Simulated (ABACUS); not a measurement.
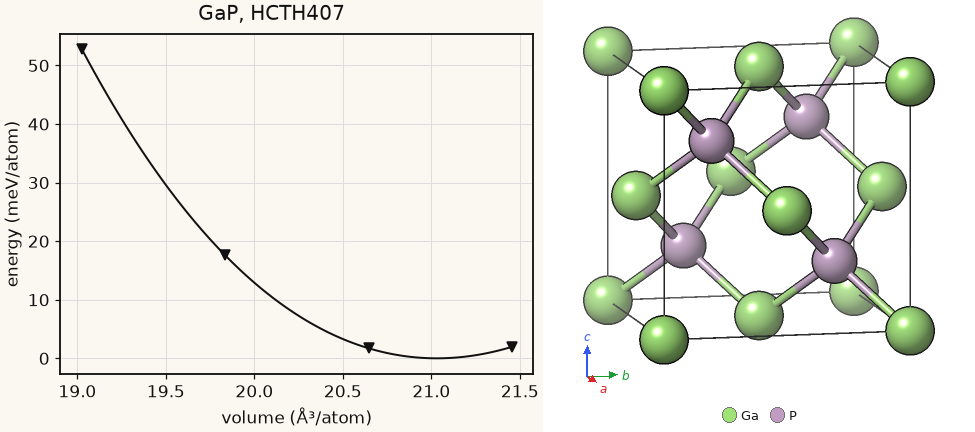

The picture above shows the energy against volume for GaP, space group F-43m (No. 216). The conventional cell is drawn beside the plot.

Structure:
```yaml
crystal:
  lattice:
    - [0.00000, 2.72525, 2.72525]
    - [2.72525, 0.00000, 2.72525]
    - [2.72525, 2.72525, 0.00000]
  atoms:
    - { symbol: Ga, position: [0.00000, 0.00000, 0.00000] }
    - { symbol: P, position: [0.75000, 0.75000, 0.75000] }
```

How it was computed, with ABACUS 3.10.1: DFT in plane waves or numerical atomic orbitals with pseudopotentials, no spin polarisation; energies at scaled volumes of the given cell, shape and fractions fixed, counted from the fit's minimum, third-order Birch-Murnaghan fit. Level: HCTH407.

k mesh 6×6×6; occupations Fermi–Dirac; smearing width 0.05 eV; potentials PseudoDojo NC SR 0.5 PBE stringent; wave cutoff 1551 eV; density cutoff 6204 eV; program settings basis pw.

From this curve and the settings, what does the calculation give for the pressure at the same points?

The pressure falls from 9.11 GPa at volume 19.03 Å³/atom to −1.35 GPa at 21.45 Å³/atom, and changes sign near 21.06 Å³/atom.

```
volume (Å³/atom)  pressure (GPa)
           19.03            9.11
           19.84            4.87
           20.65            1.44
           21.45           -1.35
```

Timing: 4 of the runs behind this (HCTH407 equation of state; inputs of 2 atoms) took 3.6 to 5.1 s of wall time each, on 4 MPI ranks of AMD EPYC 9R45 (Zen 5). The hosts were shared, so the times are rough.
